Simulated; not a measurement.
## Magnetocrystalline anisotropy of EuFe2As2

Wanted: the anisotropy energy of EuFe2As2 on more than one mesh.

Calculated with an electronic-structure code; PBEsol with U = 6 eV on Eu f; plane-wave spin-polarised DFT, collinear, default PAW files, self-consistent single point.

### Step 1. Set-up

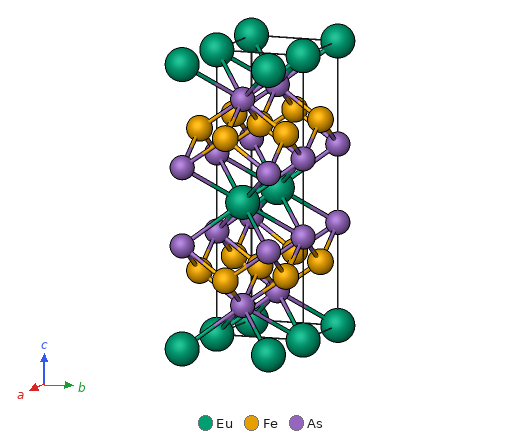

The starting structure, seen slightly off an axis (europium teal, iron orange, arsenic purple). 2×1×1 cells are drawn. This picture shows the conventional cell, with its axes. Some periodic images of atoms are drawn too.

### Step 2. The magnetic state

The anisotropy is taken about the ferromagnetic state from the start «ferro +++», the lowest with moments of 1 typed order that finished (5 did not); other orders were not tried. Wavevectors q are in fractions of the reciprocal vectors of the smallest cell of the crystal, not of the conventional one.

Contents of input.yaml:

```yaml
crystal:
  lattice:
    - [-1.9531, 1.9531, 6.06235]
    - [1.9531, -1.9531, 6.06235]
    - [1.9531, 1.9531, -6.06235]
  atoms:
    - { symbol: Eu, position: [0.0, 0.0, 0.0], spin: 7.0 }
    - { symbol: Fe, position: [0.25, 0.75, 0.5], spin: 2.8 }
    - { symbol: Fe, position: [0.75, 0.25, 0.5], spin: 2.8 }
    - { symbol: As, position: [0.3625, 0.3625, 0.0] }
    - { symbol: As, position: [0.6375, 0.6375, 0.0] }
magnetization:
  spin_polarized: true
kpoints:
  mp_grid: { grid: [16, 16, 16] }
hamiltonian:
  xc: pbesol
  hubbard: { sites: [{ species: Eu, l: f, u_eff: 6.0 }] }
scf:
  occupations: { method: fermi_dirac, width: 0.05 }
checkpoint:
  write: ground.run
  compress: false
  write_wavefunctions: false
  write_every: 100000
```

Launch:

```bash
dft run input.yaml --threads 4 --pin off --max-ram 8192MiB --backend cpu --events-out ev --progress --plain --runs-dir out
```

Numbers of over 12 decimals in the logs are rounded to 6 here.

Log:

```text
basis.fft_grid_basis auto: the FFT boxes are laid along the combinations [[1, 0, 1], [0, 1, 1], [0, 0, 1]] of the cell's own vectors, 3.906, 3.906 and 6.662 Å long. The dense box has 27×27×45 points. Along the cell's own vectors, as sized, it would have 45×45×45, 2.78 times as many. Of the 16 symmetry operations that the crystal satisfies within crystal.symmetry.tolerance (time reversal apart; of a slab, those that k [...]
Eu: projections on atomic orbitals take those of the free atom [Kr 4d10] 4f7 5s2 5p6 5d0 6s2, of charge +0.00 (hamiltonian.pseudopotentials.projection_atoms); the dataset's partial waves leave at most 1.0e-3 of an orbital's norm unspanned inside its sphere
Fe: projections on atomic orbitals take those of the free atom [Ne] 3s2 3p6 3d6 4s2, of charge +0.00 (hamiltonian.pseudopotentials.projection_atoms); the dataset's partial waves leave at most 1.1e-6 of an orbital's norm unspanned inside its sphere
As: projections on atomic orbitals take those of the free atom [Ar] 3d10 4s2 4p3, of charge +0.00 (hamiltonian.pseudopotentials.projection_atoms); the dataset's partial waves leave at most 1.7e-6 of an orbital's norm unspanned inside its sphere
Engine: dft, aarch64-unknown-linux-gnu
Pseudopotentials: kind: paw
Pseudopotential: Eu, paw, valence charge 17, recommended cutoff 420 eV (normal), Eu.paw
Pseudopotential: Fe, paw, valence charge 16, recommended cutoff 420 eV (normal), Fe.paw
Pseudopotential: As, paw, valence charge 15, recommended cutoff 420 eV (normal), As.paw
Functional definition: PBEsol
  exchange = pbesol_x
  correlation = pbesol_c
Crystal: 5 atoms, lattice volume = 92.502 Å³
Basis set: ecut = 420 eV, 1849 PW (Γ), FFT grids on a1+a3, a2+a3, a3
Bands: 55, of which v1, the nominal top of the filled ones, is band 40 counted from 1 (39 counted from 0)
Symmetry: 16 space group operations
Space group: I4/mmm (ITA 139), of the structure as read, at distance tolerance 4.5e-5 Å
Magnetic group: BNS 139.531 (UNI 1191), of the structure as read, at distance tolerance 4.5e-5 Å
k-points: 349 of 4096
Non-local potential: Eu, projectors of the file, l = 0: 3, l = 1: 2, l = 2: 2, l = 3: 3
Non-local potential: Fe, projectors of the file, l = 0: 3, l = 1: 2, l = 2: 3, l = 3: 1
Non-local potential: As, projectors of the file, l = 0: 2, l = 1: 2, l = 2: 3, l = 3: 1
PAW form: soft (Blöchl's): semilocal exchange-correlation on the pseudo side does not see the compensation charge
PAW frozen core: Eu, regenerated for the run's functional, and the local potential with it (the file was generated under x = pbe(κ = 0.804, μ = 0.219515), c = pbe(β = 0.066725))
PAW frozen core: Fe, regenerated for the run's functional, and the local potential with it (the file was generated under x = pbe(κ = 0.804, μ = 0.219515), c = pbe(β = 0.066725))
PAW frozen core: As, regenerated for the run's functional, and the local potential with it (the file was generated under x = pbe(κ = 0.804, μ = 0.219515), c = pbe(β = 0.066725))
PAW one-centre angular grid: Eu, 590 points (default); XC on 64 Gauss nodes
PAW one-centre angular grid: Fe, 590 points (default); XC on 64 Gauss nodes
PAW one-centre angular grid: As, 590 points (default); XC on 64 Gauss nodes
Initial density: superposition of atomic densities (chi_scale 0.1, normalization cell)
Starting moments: Σ|m| = 5.6 μB on 2 of 5 sites
Initial wavefunctions: pseudopotential atomic-orbital guess
Functional: x = pbesol(κ = 0.804, μ = 0.123457), c = pbesol(β = 0.046)
SCF iter   1: F=—  HF=-27189.538261 eV  |F-HF|=—  |Δ(HF+E_count)|=         —  Δρ=7.65e-2 (↑4.96e-2 ↓7.65e-2)  dr2=9.82e0  dr2_m=2.24e0  M=10.413 μB ∫|m|=10.800 μB  β_m=0.30  ethr=3.10e-3  ⟨swp⟩=5.9  Hψ=131383  notcnv=0  defer=120
[...]
SCF iter   7: F=—  HF=-27190.566538 eV  |F-HF|=—  |Δ(HF+E_count)|=   3.91e-2  Δρ=1.10e-2 (↑8.44e-3 ↓1.10e-2)  dr2=1.52e-2  dr2_m=7.54e-2  M=9.582 μB ∫|m|=10.064 μB  β_m=0.93  ethr=4.72e-5  ⟨swp⟩=2.7  Hψ=70263  notcnv=0  defer=1
SCF iter   8: F=—  HF=-27190.594119 eV  |F-HF|=—  |Δ(HF+E_count)|=   2.76e-2  Δρ=1.05e-2 (↑9.58e-3 ↓1.05e-2)  dr2=1.06e-2  dr2_m=8.10e-2  M=9.252 μB ∫|m|=9.722 μB  β_m=0.22  ethr=1.92e-5  ⟨swp⟩=2.4  Hψ=63003  notcnv=0
SCF iter   9: F=—  HF=-27190.605594 eV  |F-HF|=—  |Δ(HF+E_count)|=   1.15e-2  Δρ=9.40e-3 (↑9.40e-3 ↓8.78e-3)  dr2=2.78e-3  dr2_m=6.79e-2  M=9.039 μB ∫|m|=9.482 μB  β_m=0.78  ethr=1.34e-5  ⟨swp⟩=2.5  Hψ=76574  notcnv=0
SCF iter  10: F=—  HF=-27190.553723 eV  |F-HF|=—  |Δ(HF+E_count)|=   5.19e-2  Δρ=9.97e-3 (↑8.69e-3 ↓9.97e-3)  dr2=8.56e-3  dr2_m=7.02e-2  M=9.692 μB ∫|m|=10.167 μB  β_m=0.93  ethr=3.51e-6  ⟨swp⟩=2.8  Hψ=84130  notcnv=0
[...]
Initial density: handed on by an earlier stage of this run
Starting moments: Σ|m| = 5.6 μB on 2 of 5 sites; this step starts from the density that it was given
[...]
iteration 1: the SCF starts in the orbital order of the open f shells that the search before it chose, by its bands or by converging an SCF in each of two, with that order's moments; no other order was found more than 0.2 meV higher (one found slightly lower counts as degenerate)
preconditioner: auto → Kerker (q_TF=auto, 2.657 Å⁻¹)  [metal: Δε(μ)=0.000 eV  Ē_g=10.275 eV  σ=0.050 eV  W_gap=0.00  n_scr=32 (ndim 8)  ℏωp=24.7 eV  f_vac=0.000  D(μ)=5.15/eV (n_scr^D=50)]
spin=Collinear: Kerker preconditioning applied to the charge; magnetization (m = ρ↑ − ρ↓) channel mixes plain (no charge-response kernel on spin).
[...]
SCF 1 converged in 20 iterations: F = -27190.653321 eV  dr2 = 4.70e-8
[...]
Symmetry: 8 space group operations
k-points: 349 of 4096 (time reversal used)
[...]
Starting moments: Σ|m| = 12.6 μB on 3 of 5 sites; this step starts from the density that it was given
[...]
spin=Collinear: Kerker preconditioning applied to the charge; magnetization (m = ρ↑ − ρ↓) channel mixes plain (no charge-response kernel on spin).
[...]
SCF 2 converged in 5 iterations: F = -27190.653321 eV  dr2 = 2.39e-8
[...]
WARN: the run takes no state from an SCF along what the orbitals of the run's state read of its open shells (or to have them read: on a GPU, or by another smearing), with 8 of the crystal's symmetry operations given up: the memory left no room for the minimisation of its SCF, so that no field was tried
[...]
spin=Collinear: Kerker preconditioning applied to the charge; magnetization (m = ρ↑ − ρ↓) channel mixes plain (no charge-response kernel on spin).
[...]
SCF 3 converged in 5 iterations: F = -27190.653321 eV  dr2 = 2.38e-8
WARN: the run takes no state from an SCF towards Hund's moment on open shells that bore less, with the run's symmetry operations kept: the memory left no room for the minimisation of its SCF, so that no field was tried
SCF converged after 38 iterations (18 of them in the search for the orbital order of the open f shells)
Magnetization: 8.4125 μB (43.7063 up, 35.2937 down)
Absolute magnetization: 8.6980 μB (∫|ρ↑−ρ↓|, with the PAW one-centre terms)
Spin contamination: 0.0386 ħ² per cell (⟨S²⟩ above its minimum at these occupations)
Per-site moments (μB) at R_I (Å): [(6.929538, 1.330821), (0.675042, 0.982683), (0.675042, 0.982683), (-0.048112, 0.982683), (-0.048112, 0.982683)]
Free energy (F): -27190.653321 eV
Harris-Foulkes:  -27190.653321 eV  (|F-HF|=4.41e-8)
Internal energy: -27190.611045 eV  (E = F + TS)
E sigma→0 (E₀):  -27190.632183 eV
Entropy (-TS):   -0.042276 eV (-8.455 meV/atom)
Fermi energy:    13.616925 eV
--- Per-component energies (eV) ---
  E_band       = -912.825737
  E_kinetic    = 1264.392729
  E_local      = -10816.782296  (includes V_loc(G=0)·N_el)
  E_nonlocal   = -413.808798
  E_hartree    = 5051.670015
  E_xc         = -567.609351
  E_vxc        = -664.001361  (∫ρ·V_xc dr)
  E_hubbard    = 0.166384  (on-site DFT+U / exact-exchange correction)
  E_vhub       = -20.583354  (the Hubbard potential's part of the band-sum identity)
  E_paw        = -12548.547194  (= ΣΔE_a)
  E_vpaw       = -365.402783  (= ΣTr[D̂ρ^β])
  E_aug_tail   = 0.001595  (compensation charges beyond the density's cutoff)
  E_ewald      = -9162.972219
  E_core_change = 2.878092  (= ΣΔE_core)
  E_smearing   = -0.042276  (= −TS)
  E_closure    = 0.000000  (closes the sum)
  Σ components = -27190.653321   (vs F -27190.653321, Δ=0.00e0)
Occupation matrices written to <dir>
```

Elapsed: 6.6 min, on 4 threads of Arm Neoverse V2, shared host; peak memory 4 GiB.

Site moment by atom:

| atom | site moment (μB) |
| --- | --- |
| Eu1 | 6.93 |
| Fe2 | 0.68 |
| Fe3 | 0.68 |
| As4 | -0.05 |
| As5 | -0.05 |

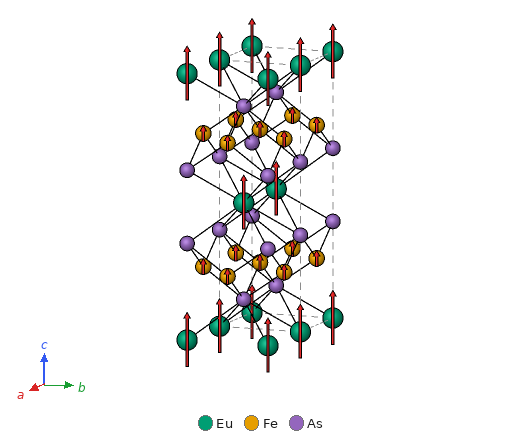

Site moment as arrows, the longest 6.93 μB. Up and down stand for the sign. Arrows give size and sign along the axis of quantisation, drawn up and down the page. Each arrow also spans its atom, so small moments look longer than they are. 2×1×1 conventional cells are drawn. Some periodic images of atoms are drawn too.

### Step 3. Anisotropy on a 12×12×12 mesh

Without spin–orbit coupling the computed energy does not depend on the moments' direction. This run adds it in second variation and turns the moments along several directions.

input.yaml, the sections that differ from step 2:

```yaml
crystal:
  lattice:
    - [-1.9531, 1.9531, 6.06235]
    - [1.9531, -1.9531, 6.06235]
    - [1.9531, 1.9531, -6.06235]
  atoms:
    - { symbol: Eu, position: [0.0, 0.0, 0.0], spin: 6.9 }
    - { symbol: Fe, position: [0.25, 0.75, 0.5] }
    - { symbol: Fe, position: [0.75, 0.25, 0.5] }
    - { symbol: As, position: [0.3625, 0.3625, 0.0] }
    - { symbol: As, position: [0.6375, 0.6375, 0.0] }
scf:
  occupations: { method: fermi_dirac, width: 0.05 }
  lower_state_search: "off"
output:
  eigenstates:
    nscf_kmesh: { grid: [12, 12, 12] }
    top_band: c120
    magnetocrystalline_anisotropy: {}
checkpoint:
  read: ground.run
# magnetization, kpoints, hamiltonian: as in step 2
```

Log:

```text
Warning: checkpoint.read: spin seed differs: saved …, current …; the loaded state replaces the seed-built initial guess (but the starting_ns of a DFT+U solve that opens without the state's occupation matrices), so the run may converge into the producing seed's basin, or, where the symmetry group that follows from this deck's starting moments and starting_ns does not hold the saved magnetisation, lose that magnetisation at its first build. Where atoms have moved since the state was saved, this difference can also decide whether moments are moved with them. A self-consistent run of this deck without the state starts from its starting moments and, under a DFT+U term, its starting_ns
[...]
Crystal: 5 atoms, lattice volume = 92.502 Å³
Basis set: ecut = 420 eV, 1849 PW (Γ), FFT grids on a1+a3, a2+a3, a3
Bands: 52, of which v1, the nominal top of the filled ones, is band 40 counted from 1 (39 counted from 0)
Symmetry: 16 space group operations
[...]
k-points: 349 of 4096
[...]
Stability of the state it starts from, as read at its close in the collinear treatment: not read negative (Ritz values of 1 − χ₀K, real part plus size of imaginary part, from 0.41 to 3.8, by its mixing steps under the symmetry group of the SCF that read it); its run was given moments
[...]
SCF iter   2: F=-27190.653321 eV  HF=-27190.653321 eV  |F-HF|=3.50e-9  |Δ(HF+E_count)|=   1.46e-7  Δρ=3.12e-6 (↑3.12e-6 ↓1.32e-6)  dr2=3.95e-9  dr2_m=3.73e-9  M=8.413 μB ∫|m|=8.702 μB  ethr=5.61e-11  ⟨swp⟩=8.7  Hψ=145856  notcnv=0
SCF 1 converged in 2 iterations: F = -27190.653321 eV  dr2 = 3.95e-9
[...]
NSCF: frozen V_eff on 163 k-points
Magnetocrystalline anisotropy: 0 of 163 k-points coupled
Magnetocrystalline anisotropy: 42 of 163 k-points coupled
[...]
Magnetocrystalline anisotropy: 163 of 163 k-points coupled
WARN: output.eigenstates.magnetocrystalline_anisotropy: its error can be most of it. The directions' energies differ by 9.11e-6 eV, and taking the induced magnetisation to first order in the spin–orbit coupling leaves an estimated error of 2.39e-4 eV. Compare self-consistent runs with magnetization.spin_orbit
SCF converged after 2 iterations
Magnetization: 8.4125 μB (43.7063 up, 35.2937 down)
Absolute magnetization: 8.6980 μB (∫|ρ↑−ρ↓|, with the PAW one-centre terms)
[...]
Per-site moments (μB) at R_I (Å): [(6.929528, 1.330821), (0.675036, 0.982683), (0.675036, 0.982683), (-0.048113, 0.982683), (-0.048113, 0.982683)]
Free energy (F): -27190.653321 eV
[...]
Internal energy: -27190.611045 eV  (E = F + TS)
E sigma→0 (E₀):  -27190.632183 eV
Entropy (-TS):   -0.042276 eV (-8.455 meV/atom)
Fermi energy:    13.616874 eV
[...]
--- Band table (eV; the first three rows and the last of 698) ---
  k-point 0 ↑: bands = [... 36 lower, 11.6404, 11.6404, 12.3810, 12.7908, 13.1902, 13.2120, 13.2120, 13.6869, ... 8 higher]
  k-point 1 ↑: bands = [... 36 lower, 11.6270, 11.6323, 12.4148, 12.7501, 13.1369, 13.1467, 13.1841, 13.6657, ... 8 higher]
  k-point 2 ↑: bands = [... 36 lower, 11.6104, 11.6668, 12.4879, 12.6888, 12.9473, 13.0328, 13.0632, 13.6175, ... 8 higher]
  k-point 348 ↓: bands = [... 36 lower, 14.0787, 14.4797, 15.2881, 16.1439, 16.1439, 17.1774, 18.8521, 18.9397, ... 8 higher]
Occupation matrices written to <dir>
```

It took 3.3 min on 4 threads; peak memory 3.1 GiB.

Numbers from this step:

```
free energy                     : -27190.6533 eV
magnetization                   : 8.412 μB
symmetry operations             : 16
final state                     : ferromagnetic
electrons in the Hubbard shells : 6.972 electrons
kernel scale                    : 1.005
Goldstone residual              : 0.006672
uniaxial constants K1, K2       : -0.01866, 0.01075 meV
K1, K2 by tetrahedra            : -0.1258, -0.02691 meV
```

Force theorem, second variation; meV a cell from the first direction. Anisotropy, by row:

| x | y | z | energy (meV) | energy tetrahedra (meV) | beyond first order (meV) | spread (meV) | spread tetrahedra (meV) | on atom Eu1 (meV) | on atom Fe2 (meV) | on atom Fe3 (meV) | on atom As4 (meV) | on atom As5 (meV) |
| --- | --- | --- | --- | --- | --- | --- | --- | --- | --- | --- | --- | --- |
| 0 | 0 | 1 | 0 | 0 | 0.2389 | 0 | 0 | 0 | 0 | 0 | 0 | 0 |
| -0.7071 | 0.7071 | 0 | -0.009112 | -0.1569 | 0.1735 | 0.4484 | 1.366 | 0.3405 | -0.1623 | -0.1623 | -0.02063 | -0.02063 |
| -1 | 0 | 0 | -0.006698 | -0.1486 | 0.1726 | 0.4494 | 1.382 | 0.3442 | -0.162 | -0.162 | -0.02099 | -0.02099 |
| -0.5 | 0.5 | 0.7071 | -0.006942 | -0.07069 | 0.1361 | 0.2264 | 0.7287 | 0.1668 | -0.0815 | -0.0815 | -0.01015 | -0.01015 |

Energies count from the first direction. The columns «spread» are the scatter between sub-meshes. A cell here is the cell of the run, with 5 atoms. «Beyond first order» is the run's estimate of what its approximation leaves out. The last columns give the parts found on single atoms, which need not add up to the whole.

The directions spread over 0.00911 meV a cell, the easiest of those tried, (-0.71, 0.71, 0.00), lying 90° from the conventional c axis. The largest of the run's measures of uncertainty (scatter between sub-meshes where computed, gap between the sums, terms beyond first order) is 1.38 meV.

### Step 4. Anisotropy on a 26×26×26 mesh

Differences of this size are sensitive to the sampling, so the pass is repeated on another mesh.

input.yaml, as its differences from that of step 3:

```diff
@@ -23,3 +23,3 @@
   eigenstates:
-    nscf_kmesh: { grid: [12, 12, 12] }
+    nscf_kmesh: { grid: [26, 26, 26] }
     top_band: c120
```

Log:

```text
Warning: checkpoint.read: spin seed differs: saved …, current …; the loaded state replaces the seed-built initial guess (but the starting_ns of a DFT+U solve that opens without the state's occupation matrices), so the run may converge into the producing seed's basin, or, where the symmetry group that follows from this deck's starting moments and starting_ns does not hold the saved magnetisation, lose that magnetisation at its first build. Where atoms have moved since the state was saved, this difference can also decide whether moments are moved with them. A self-consistent run of this deck without the state starts from its starting moments and, under a DFT+U term, its starting_ns
basis.fft_grid_basis auto: the FFT boxes are laid along the combinations [[1, 0, 1], [0, 1, 1], [0, 0, 1]] of the cell's own vectors, 3.906, 3.906 and 6.662 Å long. The dense box has 27×27×45 points. Along the cell's own vectors, as sized, it would have 45×45×45, 2.78 times as many. Of the 16 symmetry operations that the crystal satisfies within crystal.symmetry.tolerance (time reversal apart; of a slab, those that k [...]
Eu: projections on atomic orbitals take those of the free atom [Kr 4d10] 4f7 5s2 5p6 5d0 6s2, of charge +0.00 (hamiltonian.pseudopotentials.projection_atoms); the dataset's partial waves leave at most 1.0e-3 of an orbital's norm unspanned inside its sphere
Fe: projections on atomic orbitals take those of the free atom [Ne] 3s2 3p6 3d6 4s2, of charge +0.00 (hamiltonian.pseudopotentials.projection_atoms); the dataset's partial waves leave at most 1.1e-6 of an orbital's norm unspanned inside its sphere
As: projections on atomic orbitals take those of the free atom [Ar] 3d10 4s2 4p3, of charge +0.00 (hamiltonian.pseudopotentials.projection_atoms); the dataset's partial waves leave at most 1.7e-6 of an orbital's norm unspanned inside its sphere
Engine: dft, aarch64-unknown-linux-gnu
Pseudopotentials: kind: paw
Pseudopotential: Eu, paw, valence charge 17, recommended cutoff 420 eV (normal), Eu.paw
Pseudopotential: Fe, paw, valence charge 16, recommended cutoff 420 eV (normal), Fe.paw
Pseudopotential: As, paw, valence charge 15, recommended cutoff 420 eV (normal), As.paw
Functional definition: PBEsol
  exchange = pbesol_x
  correlation = pbesol_c
Error: memory limit exceeded: the `pass consumer` phase of `eigenstates` needs 12.33 GiB against the run's memory maximum of 8.00 GiB; largest carriers: PAW projections, building 9.18 GiB, table of eigenstates 2.12 GiB, source scf tables 0.61 GiB, unmodelled-tail allowance 0.36 GiB, projector lines and product scratch 0.02 GiB; wavefunction blocks cannot be spilled: a non-self-consistent pass keeps every wavefunction block in memory
with nothing else changed it takes a maximum of at least 12.34 GiB, with nothing to spare, and 13.57 GiB leaves up to a tenth: --max-ram 13.57GiB where that set the maximum, else more of the term that did, and with no share typed, where 13.57 GiB is over 0.88 of the host's memory or its container's limit, a share of 0.88 or more that holds the maximum too (--max-ram-frac F), where one does; The budget is ten eleventh [...]
`eigenstates` follows the SCF: where the deck gives it k-points, a mesh or a band count of its own, those are what to reduce (not on a resume, whose deck is fixed)
```

Run time: 1.6 s. Hardware: 4 threads; peak memory 0.31 GiB.

The run ended with an error.

The program's message: “Error: memory limit exceeded: the `pass consumer` phase of `eigenstates` needs 12.33 GiB against the run's memory maximum of 8.00 GiB; largest carriers: PAW projections, building 9.18 GiB, table of ei …”

The program's reason: memory limit exceeded: the `pass consumer` phase of `eigenstates` needs 12.33 GiB against the run's memory maximum of 8.00 GiB.

### Step 5. What came out

- spread of the directions' energies: 0.00911 meV a cell
- largest measure of uncertainty: 1.38 meV

The easy direction is not determined: the directions spread over 0.00911 meV a cell, while its error estimate, its scatter between sub-meshes or the gap between its two sums reaches 1.38 meV. One mesh alone gave a result, so convergence is untested.

What this leaves open: The dipole–dipole energy is not included. The cell is a database entry; whether it is the phase that this substance takes at low temperature was not checked, so the results belong to this structure alone. The 4f shell is half filled, so it carries no orbital moment to first order.

[Logs and program files are shortened in this print: banners, set-up blocks, solver, clock and traceback lines can be left out without a mark of their own.]

[Logs are printed without paths, hosts, clocks, repeated set-up lines and the standing remarks that a program may print on its own settings, such as how far it seeks lower states.]

[Hosts, paths, dates, database ids (printed as entryN), source tags and the programs' standing remarks are cut or masked in the printed files.]

[Where a cell is said to come from a database of computed structures, the database is the Materials Project.]
